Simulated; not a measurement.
# C₄H₁₄NOSbSi: molecular dynamics (part 1 of 2)

- system: C₄H₁₄NOSbSi
- method: RKS PBE/def2-SVP

The geometry comes from this level: PBE0-D4/def2-TZVP. Figures and captions count atoms from 1; the log counts them from 0 in places.

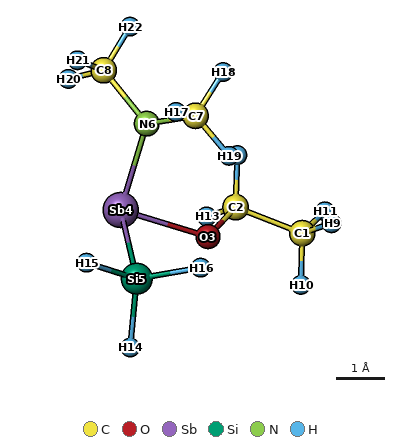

Figure 1. The starting structure (ball-and-stick view, seen at a tilt; atoms are numbered from 1 in the order of the input). Sticks mark near contacts.

The input
```yaml
crystal:
  periodic: [false, false, false]
  atoms:
    - {symbol: C, position_ang: [1.065664, -2.858734, -1.445627]}
    - {symbol: C, position_ang: [1.308187, -1.391400, -1.185291]}
    - {symbol: O, position_ang: [0.085977, -0.697166, -1.322043]}
    - {symbol: Sb, position_ang: [0.094833, 1.254108, -0.992919]}
    - {symbol: Si, position_ang: [-2.497220, 1.143798, -1.183403]}
    - {symbol: N, position_ang: [0.307093, 1.109943, 1.002573]}
    - {symbol: C, position_ang: [-0.586653, 0.333298, 1.819985]}
    - {symbol: C, position_ang: [1.044410, 2.114973, 1.721680]}
    - {symbol: H, position_ang: [0.339592, -3.256386, -0.733438]}
    - {symbol: H, position_ang: [0.672748, -3.008671, -2.453295]}
    - {symbol: H, position_ang: [1.995300, -3.425387, -1.346508]}
    - {symbol: H, position_ang: [1.717422, -1.252367, -0.174443]}
    - {symbol: H, position_ang: [2.057197, -1.004033, -1.893066]}
    - {symbol: H, position_ang: [-2.875803, 1.010743, -2.616455]}
    - {symbol: H, position_ang: [-3.095211, 2.404927, -0.660492]}
    - {symbol: H, position_ang: [-3.048210, -0.007363, -0.421896]}
    - {symbol: H, position_ang: [-1.391113, 0.938125, 2.268268]}
    - {symbol: H, position_ang: [-0.033943, -0.137398, 2.644440]}
    - {symbol: H, position_ang: [-1.040967, -0.467163, 1.233752]}
    - {symbol: H, position_ang: [1.715969, 2.655555, 1.049118]}
    - {symbol: H, position_ang: [0.394248, 2.856381, 2.211977]}
    - {symbol: H, position_ang: [1.660779, 1.654115, 2.505982]}
basis:
  gaussian: {orbitals: def2-SVP}
hamiltonian: {xc: {name: PBE}}
md: {timestep: 2 fs, n_steps: 50, ensemble: nvt_nose_hoover, temperature: 300, initial_velocities: maxwell_boltzmann, seed: 368}
```

Launched with:
```bash
dft run in.yaml --threads 4 --pin off --events-out ev --progress --plain --max-ram 46080MiB --backend cuda --devices 0, --max-vram 37GiB
```

What the program printed
```
Functional definition: PBE
  name "PBE"
  cite "Perdew, Burke & Ernzerhof, Phys. Rev. Lett. 77, 3865 (1996) doi:10.1103/PhysRevLett.77.3865"
  parent pbe
  parameter kappa = 0.804
  parameter beta = 0.06672455060314922
  exchange = pbe_x(kappa = kappa, mu = beta*pi^2/3)
  correlation = pbe_c(beta = beta)
2271 factors; their error is unknown
mean field evaluation 1: about -22284.3435 eV, gradient 9.2e1 eV
mean field evaluation 2: about -22163.7598 eV, gradient 2.2e2 eV
mean field evaluation 4: about -22304.8245 eV, gradient 1.8e1 eV
mean field evaluation 8: about -22305.5032 eV, gradient 3.7e-1 eV
mean field evaluation 16: about -22305.3930 eV, gradient 1.4e-3 eV
mean field -22305.39302850 eV, -819.7080746590 hartree, gradient 1.7e-5 eV, S^2 0.000000; 0 other end points of the search recorded, 0 dependent functions left out
the calculation of the forces begins
reference -22305.39307572 eV, -819.7080763943 hartree; 45, 45 occupied and 153, 153 virtual orbitals, 2271 factors
md step     0: t =     0.00 fs  T =   300.0 K  F+E_penalty+E_count = -22305.39302850 eV  E_kin = 0.775560 eV  conserved = -22304.61746851 eV  (33 SCF iters)
these checks for a lower state are left out or cut short: starts, cluster_reference, orbital_swaps, neighbouring_geometries, increment
2271 factors; their error is unknown
mean field -22305.14783335 eV, -819.6990639033 hartree, gradient 1.8e-5 eV, S^2 0.000000; 0 other end points of the search recorded, 0 dependent functions left out
the calculation of the forces begins
reference -22305.14788050 eV, -819.6990656362 hartree; 45, 45 occupied and 153, 153 virtual orbitals, 2271 factors
md step     1: t =     2.00 fs  T =   230.4 K  F+E_penalty+E_count = -22305.14783335 eV  E_kin = 0.595514 eV  conserved = -22304.55233360 eV  (32 SCF iters)
[... from here on the SCF iterations and repeated set-up lines of each step are left out, up to the last step ...]
md step     2: t =     4.00 fs  T =   171.4 K  F+E_penalty+E_count = -22305.00105198 eV  E_kin = 0.443161 eV  conserved = -22304.55800659 eV  (33 SCF iters)
md step     3: t =     6.00 fs  T =   175.8 K  F+E_penalty+E_count = -22305.03130836 eV  E_kin = 0.454490 eV  conserved = -22304.57717122 eV  (33 SCF iters)
md step     4: t =     8.00 fs  T =   156.7 K  F+E_penalty+E_count = -22304.95959601 eV  E_kin = 0.405091 eV  conserved = -22304.55522867 eV  (32 SCF iters)
md step     5: t =    10.00 fs  T =   194.5 K  F+E_penalty+E_count = -22305.07235858 eV  E_kin = 0.502712 eV  conserved = -22304.57093301 eV  (33 SCF iters)
md step     6: t =    12.00 fs  T =   245.5 K  F+E_penalty+E_count = -22305.20274395 eV  E_kin = 0.634718 eV  conserved = -22304.57017571 eV  (33 SCF iters)
md step     7: t =    14.00 fs  T =   252.0 K  F+E_penalty+E_count = -22305.23117730 eV  E_kin = 0.651351 eV  conserved = -22304.58305471 eV  (33 SCF iters)
md step     8: t =    16.00 fs  T =   214.9 K  F+E_penalty+E_count = -22305.11844878 eV  E_kin = 0.555635 eV  conserved = -22304.56713972 eV  (33 SCF iters)
md step     9: t =    18.00 fs  T =   173.1 K  F+E_penalty+E_count = -22305.00783674 eV  E_kin = 0.447469 eV  conserved = -22304.56572158 eV  (33 SCF iters)
md step    10: t =    20.00 fs  T =   166.9 K  F+E_penalty+E_count = -22304.98762254 eV  E_kin = 0.431537 eV  conserved = -22304.56249023 eV  (33 SCF iters)
md step    11: t =    22.00 fs  T =   188.3 K  F+E_penalty+E_count = -22305.05438710 eV  E_kin = 0.486814 eV  conserved = -22304.57524147 eV  (33 SCF iters)
md step    12: t =    24.00 fs  T =   196.9 K  F+E_penalty+E_count = -22305.08241376 eV  E_kin = 0.509018 eV  conserved = -22304.58258948 eV  (33 SCF iters)
md step    13: t =    26.00 fs  T =   181.4 K  F+E_penalty+E_count = -22305.01727077 eV  E_kin = 0.469075 eV  conserved = -22304.55902992 eV  (33 SCF iters)
md step    14: t =    28.00 fs  T =   202.9 K  F+E_penalty+E_count = -22305.08095200 eV  E_kin = 0.524426 eV  conserved = -22304.56918861 eV  (33 SCF iters)
md step    15: t =    30.00 fs  T =   222.5 K  F+E_penalty+E_count = -22305.15498169 eV  E_kin = 0.575216 eV  conserved = -22304.59460491 eV  (33 SCF iters)
md step    16: t =    32.00 fs  T =   162.1 K  F+E_penalty+E_count = -22304.95736174 eV  E_kin = 0.419036 eV  conserved = -22304.55525178 eV  (33 SCF iters)
md step    17: t =    34.00 fs  T =   174.5 K  F+E_penalty+E_count = -22305.00505490 eV  E_kin = 0.451204 eV  conserved = -22304.57276880 eV  (33 SCF iters)
md step    18: t =    36.00 fs  T =   199.2 K  F+E_penalty+E_count = -22305.07649811 eV  E_kin = 0.514998 eV  conserved = -22304.58280243 eV  (34 SCF iters)
md step    19: t =    38.00 fs  T =   167.5 K  F+E_penalty+E_count = -22304.95966976 eV  E_kin = 0.432991 eV  conserved = -22304.55046412 eV  (34 SCF iters)
md step    20: t =    40.00 fs  T =   193.5 K  F+E_penalty+E_count = -22305.05756864 eV  E_kin = 0.500134 eV  conserved = -22304.58383984 eV  (34 SCF iters)
md step    21: t =    42.00 fs  T =   163.2 K  F+E_penalty+E_count = -22304.96252982 eV  E_kin = 0.421820 eV  conserved = -22304.56985050 eV  (34 SCF iters)
md step    22: t =    44.00 fs  T =   151.0 K  F+E_penalty+E_count = -22304.91149282 eV  E_kin = 0.390445 eV  conserved = -22304.55275966 eV  (33 SCF iters)
md step    23: t =    46.00 fs  T =   175.1 K  F+E_penalty+E_count = -22305.01367619 eV  E_kin = 0.452728 eV  conserved = -22304.59550893 eV  (33 SCF iters)
md step    24: t =    48.00 fs  T =   108.0 K  F+E_penalty+E_count = -22304.77277004 eV  E_kin = 0.279097 eV  conserved = -22304.53084082 eV  (33 SCF iters)
md step    25: t =    50.00 fs  T =   174.2 K  F+E_penalty+E_count = -22304.97371796 eV  E_kin = 0.450458 eV  conserved = -22304.56322621 eV  (33 SCF iters)
md step    26: t =    52.00 fs  T =   235.9 K  F+E_penalty+E_count = -22305.17370879 eV  E_kin = 0.609742 eV  conserved = -22304.60818798 eV  (33 SCF iters)
md step    27: t =    54.00 fs  T =   175.7 K  F+E_penalty+E_count = -22304.92744328 eV  E_kin = 0.454180 eV  conserved = -22304.52187432 eV  (33 SCF iters)
md step    28: t =    56.00 fs  T =   204.2 K  F+E_penalty+E_count = -22305.06890439 eV  E_kin = 0.527818 eV  conserved = -22304.59391490 eV  (33 SCF iters)
md step    29: t =    58.00 fs  T =   162.0 K  F+E_penalty+E_count = -22304.91078086 eV  E_kin = 0.418821 eV  conserved = -22304.54899075 eV  (33 SCF iters)
md step    30: t =    60.00 fs  T =   165.2 K  F+E_penalty+E_count = -22304.91181464 eV  E_kin = 0.427019 eV  conserved = -22304.54573967 eV  (33 SCF iters)
md step    31: t =    62.00 fs  T =   218.7 K  F+E_penalty+E_count = -22305.09988931 eV  E_kin = 0.565316 eV  conserved = -22304.60028306 eV  (33 SCF iters)
md step    32: t =    64.00 fs  T =   181.1 K  F+E_penalty+E_count = -22304.91194230 eV  E_kin = 0.468118 eV  conserved = -22304.51461882 eV  (33 SCF iters)
md step    33: t =    66.00 fs  T =   268.4 K  F+E_penalty+E_count = -22305.21627542 eV  E_kin = 0.693747 eV  conserved = -22304.59919669 eV  (33 SCF iters)
md step    34: t =    68.00 fs  T =   265.2 K  F+E_penalty+E_count = -22305.18234087 eV  E_kin = 0.685630 eV  conserved = -22304.58040989 eV  (32 SCF iters)
md step    35: t =    70.00 fs  T =   172.4 K  F+E_penalty+E_count = -22304.88517993 eV  E_kin = 0.445759 eV  conserved = -22304.52893264 eV  (33 SCF iters)
md step    36: t =    72.00 fs  T =   199.4 K  F+E_penalty+E_count = -22304.99924988 eV  E_kin = 0.515608 eV  conserved = -22304.57821448 eV  (33 SCF iters)
md step    37: t =    74.00 fs  T =   178.3 K  F+E_penalty+E_count = -22304.92398959 eV  E_kin = 0.461026 eV  conserved = -22304.56278128 eV  (33 SCF iters)
md step    38: t =    76.00 fs  T =   170.1 K  F+E_penalty+E_count = -22304.89147811 eV  E_kin = 0.439620 eV  conserved = -22304.55661963 eV  (33 SCF iters)
md step    39: t =    78.00 fs  T =   204.8 K  F+E_penalty+E_count = -22305.00200608 eV  E_kin = 0.529448 eV  conserved = -22304.58275115 eV  (33 SCF iters)
md step    40: t =    80.00 fs  T =   183.0 K  F+E_penalty+E_count = -22304.90019389 eV  E_kin = 0.473124 eV  conserved = -22304.54295553 eV  (35 SCF iters)
md step    41: t =    82.00 fs  T =   227.7 K  F+E_penalty+E_count = -22305.03995286 eV  E_kin = 0.588765 eV  conserved = -22304.57318102 eV  (33 SCF iters)
md step    42: t =    84.00 fs  T =   215.9 K  F+E_penalty+E_count = -22305.01538731 eV  E_kin = 0.558065 eV  conserved = -22304.58593671 eV  (33 SCF iters)
md step    43: t =    86.00 fs  T =   136.2 K  F+E_penalty+E_count = -22304.75190132 eV  E_kin = 0.352007 eV  conserved = -22304.53379032 eV  (33 SCF iters)
md step    44: t =    88.00 fs  T =   166.9 K  F+E_penalty+E_count = -22304.86455085 eV  E_kin = 0.431589 eV  conserved = -22304.57147951 eV  (33 SCF iters)
md step    45: t =    90.00 fs  T =   187.1 K  F+E_penalty+E_count = -22304.90511982 eV  E_kin = 0.483600 eV  conserved = -22304.56548774 eV  (33 SCF iters)
md step    46: t =    92.00 fs  T =   179.8 K  F+E_penalty+E_count = -22304.86469577 eV  E_kin = 0.464699 eV  conserved = -22304.54963566 eV  (33 SCF iters)
md step    47: t =    94.00 fs  T =   214.4 K  F+E_penalty+E_count = -22304.96311894 eV  E_kin = 0.554199 eV  conserved = -22304.56465708 eV  (33 SCF iters)
md step    48: t =    96.00 fs  T =   242.8 K  F+E_penalty+E_count = -22305.03851836 eV  E_kin = 0.627626 eV  conserved = -22304.57365255 eV  (33 SCF iters)
md step    49: t =    98.00 fs  T =   218.4 K  F+E_penalty+E_count = -22304.95225803 eV  E_kin = 0.564577 eV  conserved = -22304.55743129 eV  (33 SCF iters)
these checks for a lower state are left out or cut short: starts, cluster_reference, orbital_swaps, neighbouring_geometries, increment
2271 factors; their error is unknown
mean field evaluation 416: about -22304.9244 eV, gradient 7.1e-2 eV
mean field -22304.81737527 eV, -819.6869197928 hartree, gradient 2.0e-5 eV, S^2 0.000000; 0 other end points of the search recorded, 0 dependent functions left out
the calculation of the forces begins
reference -22304.81742267 eV, -819.6869215348 hartree; 45, 45 occupied and 153, 153 virtual orbitals, 2271 factors
2271 factors; their error is unknown
mean field -22304.81737527 eV, -819.6869197928 hartree, gradient 2.9e-5 eV, S^2 0.000000; 1 other end points of the search recorded, 0 dependent functions left out
the calculation of the forces begins
reference -22304.81742267 eV, -819.6869215348 hartree; 45, 45 occupied and 153, 153 virtual orbitals, 2271 factors
md step    50: t =   100.00 fs  T =   168.3 K  F+E_penalty+E_count = -22304.81737527 eV  E_kin = 0.435120 eV  conserved = -22304.55780240 eV  (34 SCF iters)
```

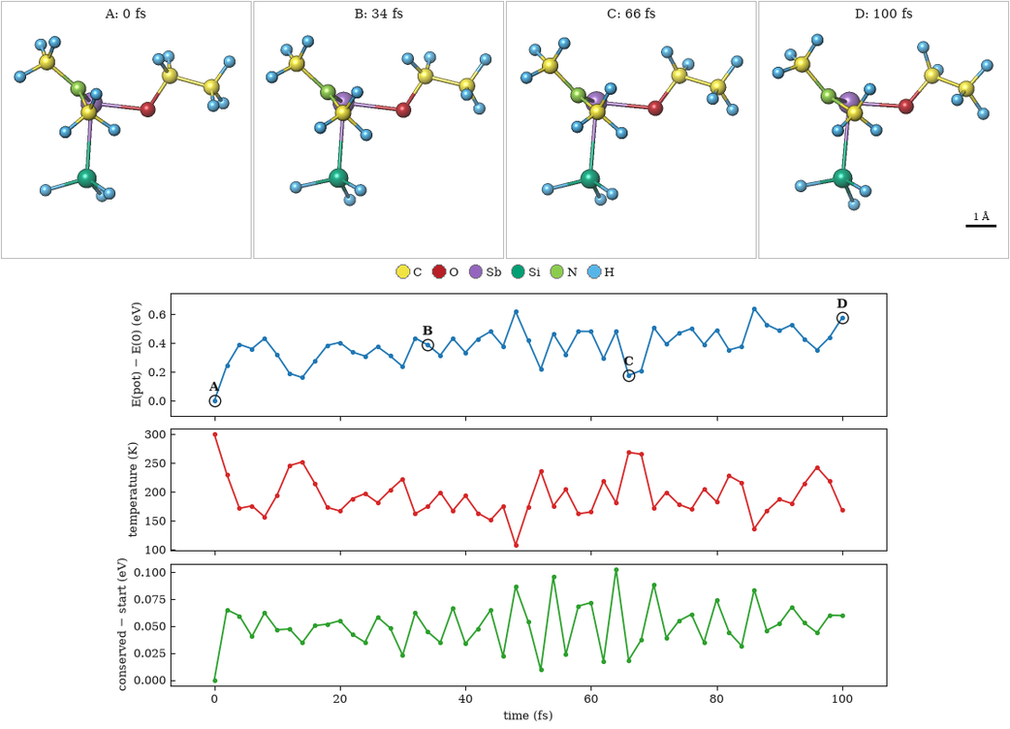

Figure 2. Frames of the molecular dynamics (ball-and-stick, seen at a tilt) above the curves, on which the letters mark them. The trajectory kept here has 51 frames over 100 fs. The temperature starts at 300 K, ranges from 108 to 300 K and averages 197 K over the second half. The potential energy ends 0.576 eV above its first value. The conserved quantity stays within 0.1 eV. After an unweighted best fit of the last frame on the first, the root-mean-square displacement is 0.44 Å, and H12 has moved furthest (0.82 Å).

```
Total energy: -22304.81742267 eV, -819.6869215348 hartree
Atom 0 at     0.975878    -2.885374    -1.112385 Å, force    -1.186534    -0.587942    -2.221217 eV/Å
Atom 1 at     1.370375    -1.451959    -1.480391 Å, force    -0.042378    -0.587445    -0.521132 eV/Å
Atom 2 at     0.205719    -0.703446    -1.331224 Å, force    -0.867039     0.108293     0.518117 eV/Å
Atom 3 at     0.120472     1.265687    -1.016127 Å, force     0.161538     1.241918    -0.202915 eV/Å
Atom 4 at    -2.502004     1.182322    -1.107839 Å, force    -0.756005    -1.032552    -0.070719 eV/Å
Atom 5 at     0.030520     1.319262     1.043066 Å, force    -0.699140    -1.491396     1.206285 eV/Å
Atom 6 at    -0.550799     0.061298     1.677985 Å, force     2.037618     2.008518     1.220439 eV/Å
Atom 7 at     0.958842     2.145729     1.831135 Å, force    -0.692038    -0.104834    -1.724453 eV/Å
Atom 8 at     0.446168    -2.953800    -0.141734 Å, force     0.057184     0.270999    -0.023665 eV/Å
Atom 9 at     0.267480    -3.322699    -1.945826 Å, force     0.905785     0.633590     1.381901 eV/Å
Atom 10 at     1.841081    -3.541040    -1.083172 Å, force     0.677788    -0.503924     0.053195 eV/Å
Atom 11 at     2.254435    -1.212040    -0.866324 Å, force     0.133974     0.680859     0.637744 eV/Å
Atom 12 at     1.712689    -1.253807    -2.532372 Å, force     0.210257    -0.877601     0.070713 eV/Å
Atom 13 at    -3.197154     1.149330    -2.518445 Å, force     0.463491    -0.097085     0.828033 eV/Å
Atom 14 at    -2.982049     2.420493    -0.417565 Å, force    -0.027991     0.214464     0.031967 eV/Å
Atom 15 at    -2.986034    -0.029658    -0.192756 Å, force     0.266974     0.852371    -0.845915 eV/Å
Atom 16 at    -1.305391     0.313786     2.453804 Å, force    -0.059585     0.037320    -0.012137 eV/Å
Atom 17 at     0.259205    -0.561660     2.192851 Å, force    -0.495923     0.446145    -0.398842 eV/Å
Atom 18 at    -0.982846    -0.534443     0.913156 Å, force    -0.701683    -0.974350    -1.048652 eV/Å
Atom 19 at     1.348092     2.878026     1.071704 Å, force     0.063659     0.106366     0.751871 eV/Å
Atom 20 at     0.488335     2.669081     2.688836 Å, force    -0.204303     0.119964    -0.053611 eV/Å
Atom 21 at     1.804139     1.572142     2.206193 Å, force     0.754351    -0.463679     0.422994 eV/Å
Dipole moment:     0.347792     0.070512     0.114661 e Å
```

Timing: the run behind this (22 atoms in its input) took 54 s of wall time on one NVIDIA H100 GPU, with 4 threads of AMD EPYC 7R13. The host and GPU were shared, so the time is rough. The program was a development build.
